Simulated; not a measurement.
# CH5Cl2NSi: geometry relaxation

CH5Cl2NSi, computed with RKS PBE0-D4/def2-TZVP.

The geometry is a transition state displaced along its imaginary mode. The reaction was set up to form Si1–H4 and Si1–N5 and to break H4–N5 (atoms counted from 1 in the order of the input); sticks are drawn by distance alone. Figures and captions count atoms from 1; the log counts them from 0 in places.

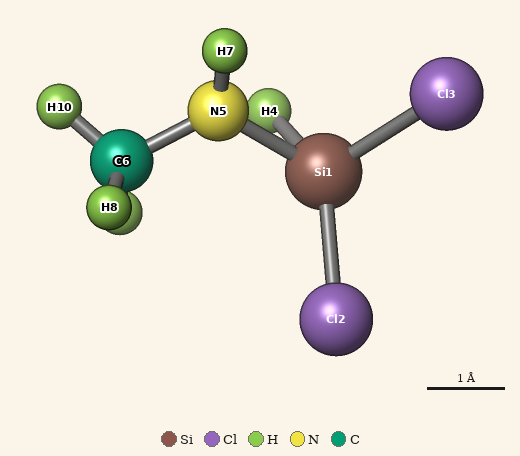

**Figure 1.** The input geometry (ball-and-stick view, seen on its broad side; atoms are numbered from 1 in the order of the input). Bond lengths as drawn: Cl–Si 2.08 to 2.09 Å, C–H 1.09 to 1.10 Å, C–N 1.43 Å, H–N 1.00 Å, H–Si 1.50 Å and N–Si 1.72 Å.

The input:
```yaml
crystal:
  periodic: [false, false, false]
  atoms:
    - {symbol: Si, position_ang: [-0.300089, -1.315174, -0.430165]}
    - {symbol: Cl, position_ang: [1.500754, -2.169806, 0.212821]}
    - {symbol: Cl, position_ang: [-0.405287, -1.799392, -2.449847]}
    - {symbol: H, position_ang: [-1.567080, -0.692487, 0.090569]}
    - {symbol: N, position_ang: [-0.211002, 0.401309, -0.403733]}
    - {symbol: C, position_ang: [0.215285, 1.041272, 0.804639]}
    - {symbol: H, position_ang: [-0.230199, 0.938027, -1.243736]}
    - {symbol: H, position_ang: [1.301466, 1.161504, 0.798050]}
    - {symbol: H, position_ang: [-0.040536, 0.422565, 1.682984]}
    - {symbol: H, position_ang: [-0.263512, 2.012182, 0.938318]}
basis:
  gaussian: {orbitals: def2-TZVP}
hamiltonian: {xc: pbe0, dispersion: d4}
relax: {f_tol: 0.005, max_steps: 200}
```

Command:
```bash
dft run in.yaml --threads 8 --pin off --events-out ev --progress --plain --max-ram 19148MiB
```

The program's output:
```
Functional definition: PBE0
  name "PBE0"
  cite "Adamo & Barone, J. Chem. Phys. 110, 6158 (1999) doi:10.1063/1.478522"
  cite "Perdew, Burke & Ernzerhof, Phys. Rev. Lett. 77, 3865 (1996) doi:10.1103/PhysRevLett.77.3865"
  parent pbe
  parameter a = 0.25
  parameter kappa = 0.804
  parameter beta = 0.06672455060314922
  exchange = (1 - a)*pbe_x(kappa = kappa, mu = beta*pi^2/3) + a*exact_x
  correlation = pbe_c(beta = beta)
1359 factors; their error is unknown
mean field evaluation 1: about -35511.9180 eV, gradient 6.3e1 eV
mean field evaluation 2: about -35477.3121 eV, gradient 1.2e2 eV
mean field evaluation 4: about -35520.2430 eV, gradient 7.1e0 eV
mean field evaluation 8: about -35520.4599 eV, gradient 3.4e-1 eV
mean field evaluation 16: about -35520.4600 eV, gradient 1.0e-4 eV
mean field -35520.46001759 eV, -1305.3528290138 hartree, gradient 1.4e-5 eV, S^2 0.000000; 0 other end points of the search recorded, 0 dependent functions left out
the calculation of the forces begins
reference -35520.46004934 eV, -1305.3528301806 hartree; 33, 33 occupied and 170, 170 virtual orbitals, 1359 factors
relax step   1: F+E_penalty+E_count = -35520.69643707 eV  Δ(F+E_penalty+E_count) = +0.000e0 eV  max|allowed force component| = 2.335e0 eV/Å  Δτ_max = 0.0000 Å  (29 SCF iters, accepted)
these checks for a lower state are left out or cut short: starts, cluster_reference, orbital_swaps, neighbouring_geometries, increment
1359 factors; their error is unknown
mean field -35521.21855749 eV, -1305.3807048409 hartree, gradient 2.6e-5 eV, S^2 0.000000; 0 other end points of the search recorded, 0 dependent functions left out
[... from here on the field's lines of each further geometry are left out, up to the last ...]
relax step   2: F+E_penalty+E_count = -35521.45496350 eV  Δ(F+E_penalty+E_count) = -7.585e-1 eV  max|allowed force component| = 2.344e0 eV/Å  Δτ_max = 0.1972 Å  (35 SCF iters, accepted)
relax step   3: F+E_penalty+E_count = -35522.09236189 eV  Δ(F+E_penalty+E_count) = -6.374e-1 eV  max|allowed force component| = 1.719e0 eV/Å  Δτ_max = 0.1960 Å  (30 SCF iters, accepted)
relax step   4: F+E_penalty+E_count = -35522.47610154 eV  Δ(F+E_penalty+E_count) = -3.837e-1 eV  max|allowed force component| = 1.157e0 eV/Å  Δτ_max = 0.1939 Å  (30 SCF iters, accepted)
relax step   5: F+E_penalty+E_count = -35522.68898240 eV  Δ(F+E_penalty+E_count) = -2.129e-1 eV  max|allowed force component| = 6.980e-1 eV/Å  Δτ_max = 0.2000 Å  (29 SCF iters, accepted)
relax step   6: F+E_penalty+E_count = -35522.76088462 eV  Δ(F+E_penalty+E_count) = -7.190e-2 eV  max|allowed force component| = 2.942e-1 eV/Å  Δτ_max = 0.2000 Å  (29 SCF iters, accepted)
relax step   7: F+E_penalty+E_count = -35522.71885949 eV  Δ(F+E_penalty+E_count) = +4.203e-2 eV  max|allowed force component| = 9.970e-1 eV/Å  Δτ_max = 0.1608 Å  (29 SCF iters, rejected (line search))
relax step   8: F+E_penalty+E_count = -35522.78352860 eV  Δ(F+E_penalty+E_count) = -2.264e-2 eV  max|allowed force component| = 9.517e-2 eV/Å  Δτ_max = 0.0804 Å  (30 SCF iters, accepted)
relax step   9: F+E_penalty+E_count = -35522.78769481 eV  Δ(F+E_penalty+E_count) = -4.166e-3 eV  max|allowed force component| = 4.673e-2 eV/Å  Δτ_max = 0.0688 Å  (30 SCF iters, accepted)
relax step  10: F+E_penalty+E_count = -35522.78819272 eV  Δ(F+E_penalty+E_count) = -4.979e-4 eV  max|allowed force component| = 7.174e-2 eV/Å  Δτ_max = 0.0427 Å  (30 SCF iters, accepted)
relax step  11: F+E_penalty+E_count = -35522.78870970 eV  Δ(F+E_penalty+E_count) = -5.170e-4 eV  max|allowed force component| = 3.702e-2 eV/Å  Δτ_max = 0.0081 Å  (32 SCF iters, accepted)
relax step  12: F+E_penalty+E_count = -35522.78927549 eV  Δ(F+E_penalty+E_count) = -5.658e-4 eV  max|allowed force component| = 1.569e-2 eV/Å  Δτ_max = 0.0317 Å  (31 SCF iters, accepted)
relax step  13: F+E_penalty+E_count = -35522.78940361 eV  Δ(F+E_penalty+E_count) = -1.281e-4 eV  max|allowed force component| = 5.210e-3 eV/Å  Δτ_max = 0.0155 Å  (31 SCF iters, accepted)
relax step  14: F+E_penalty+E_count = -35522.78945271 eV  Δ(F+E_penalty+E_count) = -4.909e-5 eV  max|allowed force component| = 9.456e-3 eV/Å  Δτ_max = 0.0185 Å  (31 SCF iters, accepted)
the calculation of the forces begins
reference -35522.55699355 eV, -1305.4298914591 hartree; 33, 33 occupied and 170, 170 virtual orbitals, 1359 factors
relax step  15: F+E_penalty+E_count = -35522.78946004 eV  Δ(F+E_penalty+E_count) = -7.332e-6 eV  max|allowed force component| = 4.675e-3 eV/Å  Δτ_max = 0.0022 Å  (32 SCF iters, accepted)
1359 factors; their error is unknown
mean field evaluation 128: about -35522.4232 eV, gradient 3.8e0 eV
```

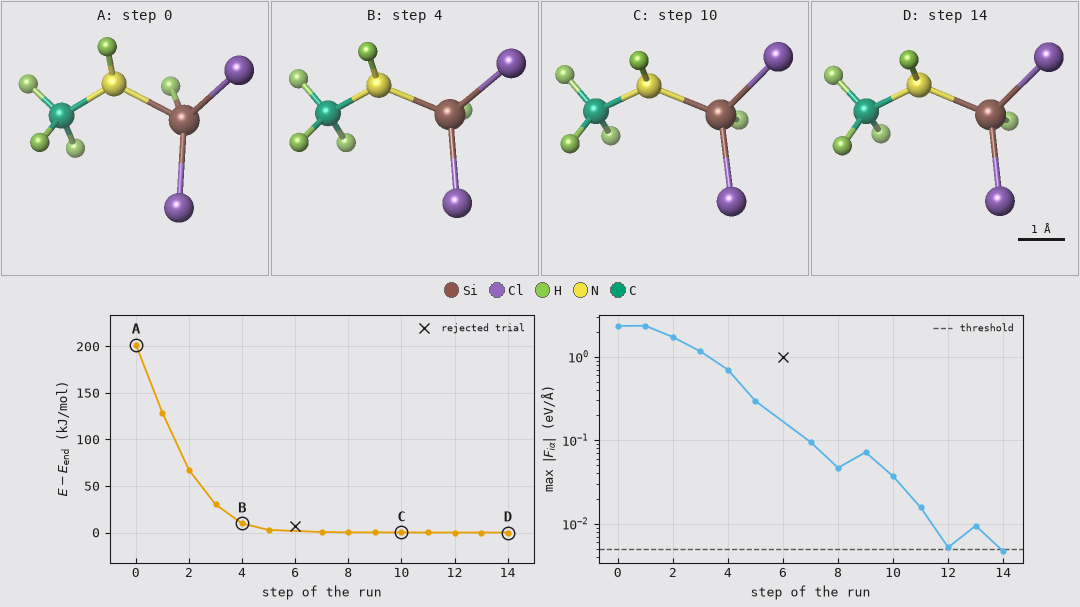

**Figure 2.** Frames of the relaxation (ball-and-stick view, seen at a tilt) above the curves, on which the letters mark them (the first geometry is step 0 here and step 1 in the log).

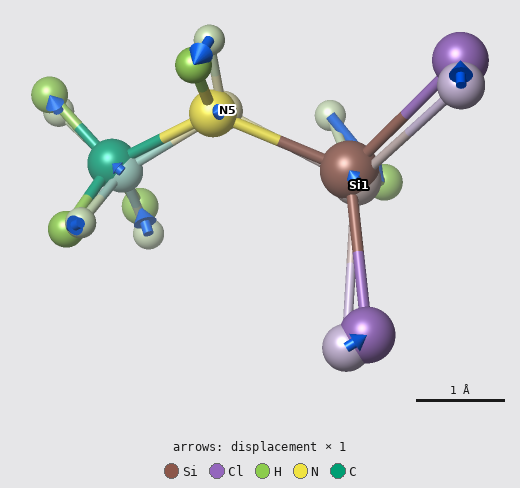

**Figure 3.** Start (faint) and end (solid) with the displacements as blue arrows, at true length (ball-and-stick view, seen at a tilt). The two geometries are laid on each other by the best rigid fit. The energy falls by 201.9 kJ/mol in 14 geometry steps. The largest force component goes from 2.3 to 0.0047 eV/Å. The line search rejected the trial step at point 6 (counted from 0) and went back. The atom that moves furthest after the best rigid fit is H4 (0.98 Å). By element the largest moves are H 0.98 Å, Cl 0.38 Å, N 0.17 Å, Si 0.15 Å, C 0.15 Å. Among the contacts that change: Si1–Cl3 2.080 → 2.041 Å, Si1–Cl2 2.094 → 2.058 Å, Si1–H4 1.505 → 1.474 Å, Si1–N5 1.719 → 1.689 Å. Among the angles that change: H4–Si1–N5 68.0° → 110.9°, Cl2–Si1–H4 141.9° → 105.5°, Si1–N5–C6 118.3° → 123.0°. (Atoms are counted from 1 in the order of the input.)

```
mean field -35522.55696098 eV, -1305.4298902623 hartree, gradient 2.1e-5 eV, S^2 0.000000; 1 other end points of the search recorded, 0 dependent functions left out
the calculation of the forces begins
reference -35522.55699355 eV, -1305.4298914591 hartree; 33, 33 occupied and 170, 170 virtual orbitals, 1359 factors
Total energy: -35522.78949261 eV, -1305.4384356417 hartree
Atom 0 at    -0.305146    -1.188843    -0.511716 Å, force    -0.001351     0.000408    -0.001584 eV/Å
Atom 1 at     1.336718    -2.305479     0.030208 Å, force     0.001594    -0.000319     0.001084 eV/Å
Atom 2 at    -0.768423    -1.655764    -2.443860 Å, force    -0.001411    -0.000290    -0.003065 eV/Å
Atom 3 at    -1.383258    -1.603226     0.403476 Å, force     0.001466     0.001611     0.000565 eV/Å
Atom 4 at    -0.063959     0.481433    -0.440089 Å, force    -0.000900    -0.000296     0.004675 eV/Å
Atom 5 at     0.187901     1.190509     0.799775 Å, force     0.001316     0.000609     0.000871 eV/Å
Atom 6 at     0.276318     0.948456    -1.265862 Å, force     0.000841    -0.001852    -0.001160 eV/Å
Atom 7 at     1.253841     1.265862     1.041291 Å, force    -0.002341     0.000706     0.000112 eV/Å
Atom 8 at    -0.300900     0.669022     1.626556 Å, force     0.000355     0.000232    -0.001316 eV/Å
Atom 9 at    -0.233294     2.198029     0.760121 Å, force     0.000430    -0.000810    -0.000183 eV/Å
Dipole moment:    -0.011767     0.483915     0.168360 e Å
```

Trajectory as extended XYZ (Å, eV, eV/Å), 15 frames, from step=1 to step=15:
```
10
Properties=species:S:1:pos:R:3:forces:R:3 step=1 energy=-35520.69644
Si   -0.3001   -1.3152   -0.4302    0.1779   0.9284  -0.9417
Cl    1.5008   -2.1698    0.2128   -0.8051   0.0165   0.1511
Cl   -0.4053   -1.7994   -2.4498   -0.1899  -0.0646   0.5255
H    -1.5671   -0.6925    0.0906   -0.7371  -2.3355   0.8882
N    -0.2110    0.4013   -0.4037    0.7886   0.5128  -0.4546
C     0.2153    1.0413    0.8046    0.2140   0.1652   0.0855
H    -0.2302    0.9380   -1.2437    0.4501   0.4590  -0.3614
H     1.3015    1.1615    0.7981    0.0961   0.1792   0.3168
H    -0.0405    0.4226    1.6830   -0.0100   0.0629  -0.2277
H    -0.2635    2.0122    0.9383    0.0152   0.0762   0.0184
10
Properties=species:S:1:pos:R:3:forces:R:3 step=2 energy=-35521.45496
Si   -0.2923   -1.2731   -0.4712   -0.3443   1.8101  -0.3951
Cl    1.4466   -2.1742    0.2285   -0.7802  -0.0166   0.1497
Cl   -0.4276   -1.8085   -2.4498   -0.2038  -0.1162   0.2944
H    -1.6122   -0.8710    0.1612    0.0359  -2.3442   0.5079
N    -0.1768    0.4409   -0.4298    0.6065  -0.1066  -0.5240
C     0.2289    1.0612    0.7995    0.1620   0.0717   0.0107
H    -0.1771    0.9873   -1.2676    0.4345   0.3234  -0.1455
H     1.3146    1.1849    0.8278    0.0901   0.1940   0.2714
H    -0.0448    0.4266    1.6598   -0.0213   0.0871  -0.2017
H    -0.2596    2.0258    0.9415    0.0207   0.0973   0.0322
10
Properties=species:S:1:pos:R:3:forces:R:3 step=3 energy=-35522.09236
Si   -0.2925   -1.2056   -0.5081   -0.7486   1.1295   0.2367
Cl    1.3765   -2.1760    0.2421   -0.6175   0.0490   0.1432
Cl   -0.4482   -1.8203   -2.4407   -0.2127  -0.0679  -0.0393
H    -1.6283   -1.0584    0.2162    0.6270  -1.7190   0.0704
N    -0.1393    0.4827   -0.4590    0.3746  -0.6510   0.2197
C     0.2419    1.0778    0.7939    0.1234   0.1572   0.0355
H    -0.1325    1.0264   -1.2811    0.3743   0.7410  -0.6620
H     1.3260    1.2046    0.8526    0.0687   0.1858   0.2132
H    -0.0484    0.4322    1.6398   -0.0252   0.0695  -0.2492
H    -0.2555    2.0365    0.9443    0.0360   0.1059   0.0318
10
Properties=species:S:1:pos:R:3:forces:R:3 step=4 energy=-35522.47610
Si   -0.3058   -1.1574   -0.5275   -0.9682   0.0420   0.4400
Cl    1.3045   -2.1701    0.2671   -0.3338   0.0193   0.1192
Cl   -0.4809   -1.8173   -2.4465   -0.1706   0.0665  -0.0196
H    -1.6165   -1.2458    0.2643    0.8861  -0.9032  -0.3097
N    -0.1026    0.5044   -0.4734    0.1720   0.6582  -1.1565
C     0.2546    1.0936    0.7927    0.0964   0.2085   0.0570
H    -0.0853    1.0789   -1.3241    0.2571  -0.3697   0.9145
H     1.3364    1.2274    0.8805    0.0354   0.1443   0.1374
H    -0.0533    0.4381    1.6211   -0.0066   0.0546  -0.1869
H    -0.2512    2.0482    0.9456    0.0323   0.0795   0.0046
10
Properties=species:S:1:pos:R:3:forces:R:3 step=5 energy=-35522.68898
Si   -0.2992   -1.1718   -0.5164   -0.6980   0.2250   0.0985
Cl    1.2778   -2.2770    0.1753   -0.0449  -0.0878   0.1565
Cl   -0.6420   -1.7612   -2.4399   -0.0643   0.0595   0.0125
H    -1.5280   -1.3687    0.3403    0.6114  -0.3814  -0.2502
N    -0.0083    0.4864   -0.4778    0.1204   0.3242  -0.5026
C     0.2315    1.1328    0.7871    0.1852   0.3068   0.1524
H     0.1127    1.0658   -1.2993    0.0785  -0.3315   0.2093
H     1.2957    1.3596    0.9682   -0.2128  -0.0872  -0.0497
H    -0.1027    0.4690    1.5868    0.0042   0.0464   0.1597
H    -0.3377    2.0652    0.8758    0.0203  -0.0739   0.0136
10
Properties=species:S:1:pos:R:3:forces:R:3 step=6 energy=-35522.76089
Si   -0.3166   -1.1639   -0.5291   -0.1930   0.0832   0.2247
Cl    1.2557   -2.2992    0.1361    0.0779  -0.1727  -0.0091
Cl   -0.7650   -1.6915   -2.4465    0.0195   0.0030  -0.0045
H    -1.4431   -1.4816    0.3954    0.2051   0.0247  -0.2338
N     0.0436    0.4822   -0.4824   -0.2942  -0.0413   0.0994
C     0.1997    1.1599    0.7905    0.2106   0.0569  -0.0528
H     0.3020    1.0014   -1.3047    0.0241  -0.0275   0.0584
H     1.2468    1.4120    0.9859   -0.0050   0.0543   0.0500
H    -0.1234    0.5084    1.6093   -0.0303   0.0090  -0.1007
H    -0.4000    2.0722    0.8454   -0.0146   0.0104  -0.0316
10
Properties=species:S:1:pos:R:3:forces:R:3 step=7 energy=-35522.71886 accepted=F
Si   -0.3089   -1.1808   -0.5062   -0.2373  -0.6777  -0.1325
Cl    1.2889   -2.3562    0.0529   -0.0054   0.1283   0.0316
Cl   -0.7327   -1.6623   -2.4495    0.0081   0.0772   0.0595
H    -1.4256   -1.5652    0.3692   -0.0035  -0.0915   0.0786
N    -0.1065    0.4784   -0.4247    0.9192   0.7593  -0.3981
C     0.2157    1.1980    0.7851   -0.9970  -0.1167   0.6481
H     0.3108    0.9413   -1.2161   -0.1370  -0.1501  -0.3629
H     1.2688    1.3906    0.9914    0.1949  -0.1849  -0.2498
H    -0.1882    0.6040    1.6120    0.1393   0.2469   0.2199
H    -0.3225    2.1522    0.7858    0.1188   0.0091   0.1056
10
Properties=species:S:1:pos:R:3:forces:R:3 step=8 energy=-35522.78353
Si   -0.3161   -1.1800   -0.5111   -0.0446   0.0562   0.0233
Cl    1.2773   -2.3355    0.0833    0.0081  -0.0427   0.0096
Cl   -0.7535   -1.6496   -2.4469   -0.0143  -0.0334  -0.0313
H    -1.4310   -1.5425    0.3921    0.0901   0.0114  -0.0721
N    -0.0102    0.4788   -0.4559   -0.0952  -0.0701   0.0803
C     0.1952    1.1831    0.7943    0.0301   0.0546  -0.0351
H     0.3172    0.9534   -1.2817    0.0014  -0.0003   0.0287
H     1.2523    1.3960    0.9832   -0.0026   0.0150   0.0309
H    -0.1669    0.5737    1.6273   -0.0013   0.0087  -0.0333
H    -0.3646    2.1228    0.8151    0.0282   0.0006  -0.0010
10
Properties=species:S:1:pos:R:3:forces:R:3 step=9 energy=-35522.78769
Si   -0.3079   -1.1876   -0.5159   -0.0249  -0.0205   0.0467
Cl    1.2917   -2.3482    0.0575    0.0203   0.0063  -0.0122
Cl   -0.7587   -1.6516   -2.4519    0.0102   0.0161   0.0007
H    -1.4058   -1.5746    0.3866   -0.0160  -0.0107   0.0026
N    -0.0313    0.4751   -0.4390    0.0065   0.0183  -0.0395
C     0.1933    1.1943    0.7996    0.0067  -0.0144  -0.0002
H     0.2945    0.9472   -1.2676    0.0014   0.0014   0.0149
H     1.2555    1.3623    1.0060    0.0055  -0.0075   0.0000
H    -0.2145    0.6223    1.6369   -0.0085   0.0076  -0.0120
H    -0.3170    2.1609    0.7877   -0.0012   0.0033  -0.0010
10
Properties=species:S:1:pos:R:3:forces:R:3 step=10 energy=-35522.78819
Si   -0.3115   -1.1938   -0.5087    0.0717  -0.0074  -0.0428
Cl    1.3114   -2.3405    0.0316   -0.0214   0.0079   0.0172
Cl   -0.7571   -1.6421   -2.4505   -0.0186   0.0019   0.0086
H    -1.4030   -1.5936    0.3930   -0.0260  -0.0258   0.0303
N    -0.0446    0.4706   -0.4312    0.0217   0.0669  -0.0301
C     0.1913    1.1983    0.8002   -0.0305  -0.0157   0.0415
H     0.2925    0.9343   -1.2604   -0.0080  -0.0078   0.0002
H     1.2564    1.3358    1.0184   -0.0201  -0.0149  -0.0087
H    -0.2473    0.6496    1.6387    0.0130   0.0331  -0.0195
H    -0.2883    2.1814    0.7688    0.0180  -0.0383   0.0033
10
Properties=species:S:1:pos:R:3:forces:R:3 step=11 energy=-35522.78871
Si   -0.3069   -1.1925   -0.5101    0.0095  -0.0103  -0.0139
Cl    1.3132   -2.3384    0.0392   -0.0145   0.0132  -0.0049
Cl   -0.7638   -1.6412   -2.4488    0.0058  -0.0078   0.0021
H    -1.3991   -1.5940    0.3921   -0.0085  -0.0123   0.0213
N    -0.0444    0.4728   -0.4343    0.0149   0.0370  -0.0114
C     0.1908    1.1965    0.7994   -0.0087  -0.0076   0.0280
H     0.2912    0.9385   -1.2625   -0.0013   0.0012  -0.0117
H     1.2558    1.3296    1.0197   -0.0154  -0.0078  -0.0021
H    -0.2513    0.6481    1.6355    0.0052   0.0169  -0.0066
H    -0.2856    2.1806    0.7698    0.0130  -0.0225  -0.0009
10
Properties=species:S:1:pos:R:3:forces:R:3 step=12 energy=-35522.78928
Si   -0.3080   -1.1887   -0.5116    0.0033  -0.0157  -0.0019
Cl    1.3231   -2.3173    0.0405   -0.0086   0.0063  -0.0020
Cl   -0.7625   -1.6521   -2.4474    0.0019   0.0036   0.0062
H    -1.3952   -1.5971    0.3956    0.0040  -0.0005   0.0027
N    -0.0558    0.4792   -0.4386   -0.0023  -0.0052  -0.0052
C     0.1906    1.1921    0.7995   -0.0012   0.0105   0.0053
H     0.2819    0.9447   -1.2661    0.0027   0.0098  -0.0032
H     1.2568    1.2987    1.0269    0.0008  -0.0049  -0.0011
H    -0.2700    0.6533    1.6313   -0.0035   0.0009  -0.0001
H    -0.2610    2.1871    0.7699    0.0028  -0.0048  -0.0005
10
Properties=species:S:1:pos:R:3:forces:R:3 step=13 energy=-35522.78940
Si   -0.3066   -1.1890   -0.5116    0.0006  -0.0010  -0.0052
Cl    1.3284   -2.3124    0.0371   -0.0001   0.0013  -0.0001
Cl   -0.7644   -1.6535   -2.4460    0.0003   0.0008   0.0017
H    -1.3901   -1.5999    0.3987    0.0003  -0.0003   0.0032
N    -0.0593    0.4801   -0.4393   -0.0011  -0.0009  -0.0004
C     0.1897    1.1913    0.7996    0.0000   0.0018   0.0010
H     0.2779    0.9474   -1.2662    0.0012   0.0000  -0.0011
H     1.2560    1.2844    1.0328   -0.0009  -0.0020   0.0001
H    -0.2830    0.6599    1.6292   -0.0014   0.0003   0.0010
H    -0.2489    2.1917    0.7656    0.0011   0.0000  -0.0002
10
Properties=species:S:1:pos:R:3:forces:R:3 step=14 energy=-35522.78945
Si   -0.3056   -1.1892   -0.5120    0.0030   0.0032  -0.0016
Cl    1.3360   -2.3055    0.0321   -0.0011  -0.0006  -0.0021
Cl   -0.7677   -1.6550   -2.4449    0.0007  -0.0006   0.0031
H    -1.3841   -1.6034    0.4026   -0.0015  -0.0009   0.0007
N    -0.0640    0.4809   -0.4397    0.0006   0.0042   0.0018
C     0.1884    1.1905    0.7998   -0.0017   0.0019   0.0059
H     0.2754    0.9483   -1.2657    0.0004  -0.0027  -0.0013
H     1.2547    1.2674    1.0401   -0.0086  -0.0005  -0.0012
H    -0.2989    0.6682    1.6272    0.0044   0.0054  -0.0062
H    -0.2344    2.1977    0.7604    0.0038  -0.0095   0.0009
10
Properties=species:S:1:pos:R:3:forces:R:3 step=15 energy=-35522.78946
Si   -0.3051   -1.1888   -0.5117   -0.0014   0.0004  -0.0016
Cl    1.3367   -2.3055    0.0302    0.0016  -0.0003   0.0011
Cl   -0.7684   -1.6558   -2.4439   -0.0014  -0.0003  -0.0031
H    -1.3833   -1.6032    0.4035    0.0015   0.0016   0.0006
N    -0.0640    0.4814   -0.4401   -0.0009  -0.0003   0.0047
C     0.1879    1.1905    0.7998    0.0013   0.0006   0.0009
H     0.2763    0.9485   -1.2659    0.0008  -0.0019  -0.0012
H     1.2538    1.2659    1.0413   -0.0023   0.0007   0.0001
H    -0.3009    0.6690    1.6266    0.0004   0.0002  -0.0013
H    -0.2333    2.1980    0.7601    0.0004  -0.0008  -0.0002
```

Key numbers:

```csv
quantity,value
outcome,converged
total energy,−35522.7895 eV
mean-field energy,−35522.5570 eV
dispersion energy,−0.2325 eV
SCF solution under orbital rotations,stable
largest force (length of the vector) at the end,0.005 eV/Å
dipole moment,2.46 D
hardware,"8 threads of AMD EPYC, 31 GiB of memory available, shared host"
wall time,15 s (CPU time 92 s)
peak memory,0.64 GiB
```
